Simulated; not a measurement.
# Photoemission and inverse photoemission of SnS₂

Berndtite-2T (SnS₂) (space group P3̄m1, No. 164), a = 3.639 Å and c = 5.868 Å. Computed with LDA (a plane-wave cutoff of 420 eV and 12 × 12 × 6 k-points); the density of states was taken on 12 × 12 × 8 k-points. Each shell's density of states is weighted with its atomic cross section and its angular factor (linearly polarised light, analyser at 0°) and broadened (Gaussian of 0.2 eV, Lorentzian of 0.1 eV growing by 0.03 eV per eV of depth). The inverse spectrum is the broadened density of empty states without matrix elements.

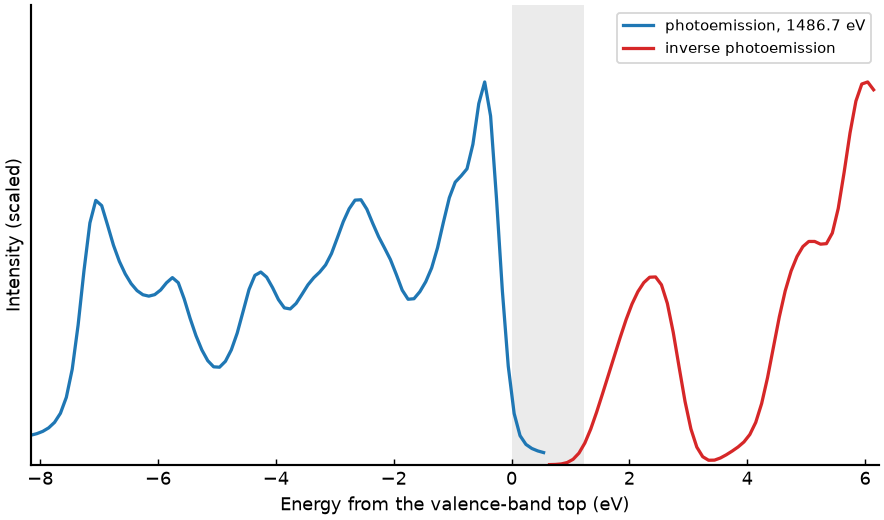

The levels leave a gap of 1.2 eV (shaded). Read at a tenth of each curve's maximum in the plot, the two spectra stand 1.3 eV apart: broadening carries the photoemission edge 0.1 eV into the gap and the inverse spectrum sets in 0.1 eV above the lowest empty state, since few states lie there. By the density of states the highest filled states are nearly all S 3p (95 %); the lowest empty ones are a mix of S 3p (56 %) and Sn 5s (34 %).

LDA as a rule gives too small a gap. The run has no spin–orbit coupling, which matters for Sn.

The run (SCF, fields at the nuclei and DOS, LDA, SnS2, 3 atoms, k-mesh 12×12×6, cutoff 420 eV, dense mesh 12×12×8) took 4.2 s on 4 threads of Arm Neoverse V2, shared host.
